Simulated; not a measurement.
**SiH2− (quartet): inputs that go wrong**

2 inputs are run for SiH2− (quartet) as typed; the log has to tell whether the result can be used and what must change.

Computed with an electronic-structure code, Gaussian basis. Level: the settings change from run to run.

17 further runs of the same task are left out: 6 that didn't finish, 11 set aside as unsound or not needed.

### Step 1. What is computed

The geometry is a PBE0/def2-TZVPD stationary point (not a proven minimum) of the parent state, kept for this charge and spin.

3 atoms, charge -1, spin multiplicity 4.

Atoms are counted from 1 here; the program's logs count them from 0.

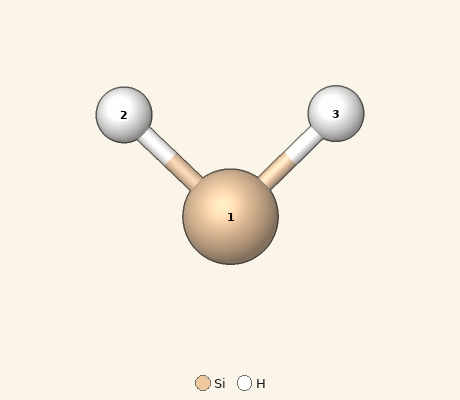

The geometry (silicon light orange, hydrogen white); atoms are numbered from 1 in the order of the file.

### Step 2. Try 1

The input, in.yaml:

```yaml
crystal:
  periodic: [false, false, false]
  atoms:
    - {symbol: Si, position_ang: [0.000000, -0.072260, 0.000000]}
    - {symbol: H, position_ang: [0.000000, 1.006740, 1.115800]}
    - {symbol: H, position_ang: [0.000000, 1.006740, -1.115800]}
basis:
  gaussian: {orbitals: def2-SVPD}
total_charge: -1
magnetization: {spin_polarized: false, initial_magnetization: 3}
correlation: {active_space: {ras: {orbitals: [2, 3, 30], electrons: 27, max_holes: 2, max_particles: 2}, fixed_orbitals: true}}
output: {forces: true}
```

Started as:

```console
> dft run in.yaml --threads 1 --pin off --events-out ev --progress --plain --max-ram 2393MiB
```

The program printed:

```text
Functional definition: HF
  name "HF"
  cite "Fock, Z. Phys. 61, 126 (1930) doi:10.1007/BF01340294"
  parent pbe
  exchange = exact_x
  correlation = 0
390 factors; integrals over basis functions are off by at most 1.2e-3 eV
mean field evaluation 1: about -7884.7032 eV, gradient 1.4e1 eV
mean field evaluation 2: about -7884.7654 eV, gradient 1.4e1 eV
mean field evaluation 4: about -7886.3534 eV, gradient 1.2e0 eV
mean field evaluation 8: about -7886.3889 eV, gradient 2.8e-4 eV
mean field evaluation 16: about -7886.1314 eV, gradient 4.1e-1 eV
mean field evaluation 32: about -7886.3835 eV, gradient 2.5e-1 eV
mean field evaluation 64: about -7886.1478 eV, gradient 2.9e-4 eV
a density is far from that of the atoms, so the factors are made again for it
395 factors; integrals over basis functions are off by at most 1.2e-3 eV
mean field evaluation 96: about -7886.1531 eV, gradient 3.9e-1 eV
mean field evaluation 128: about -7886.1478 eV, gradient 5.9e-5 eV
mean field -7886.38890003 eV, -289.8194464897 hartree, gradient 3.5e-6 eV, S^2 3.750000; 9 other end points of the search recorded, 0 dependent functions left out
reference -7886.38890003 eV, -289.8194464897 hartree; 10, 7 occupied and 30, 33 virtual orbitals, 395 factors
Error: 27 electrons in 35 orbitals form no window around the highest filled level of the reference
```

Run time: 0.66 s. Hardware: 1 thread of Arm Neoverse V2, shared host.

Diagnosis: The run stopped with an error. The electron count of the restricted space is wrong. To mend it, count the correlated electrons again.

### Step 3. Try 2

The input, in.yaml:

```yaml
crystal:
  periodic: [false, false, false]
  atoms:
    - {symbol: Si, position_ang: [0.000000, -0.072260, 0.000000]}
    - {symbol: H, position_ang: [0.000000, 1.006740, 1.115800]}
    - {symbol: H, position_ang: [0.000000, 1.006740, -1.115800]}
basis:
  gaussian: {orbitals: cc-pVDZ}
total_charge: -1
magnetization: {spin_polarized: false, initial_magnetization: 3}
hamiltonian: {xc: pbe0}
correlation: {active_space: {window: {electrons: 5, orbitals: 5}}}
scf: {lower_state_search: off}
```

The command is unchanged.

The program printed:

```text
Error: invalid value for `correlation.active_space`: it starts from restricted Hartree–Fock orbitals; set hamiltonian.xc: hf without magnetization.spin_polarized
```

It took 0.03 s on 1 thread of Arm Neoverse V2, shared host.

Diagnosis: The run was refused. An active space is asked on a functional's orbitals. To mend it, start from Hartree-Fock.

### Step 4. How the runs ended

```csv
try,level,ended,cause,time
1,CISD/def2-SVPD,stopped by an error,the electron count of the restricted space is wrong,0.66 s
2,"CASSCF(5,5)/cc-pVDZ",refused,an active space is asked on a functional's orbitals,0.03 s
```

1 stopped by an error, 1 refused.
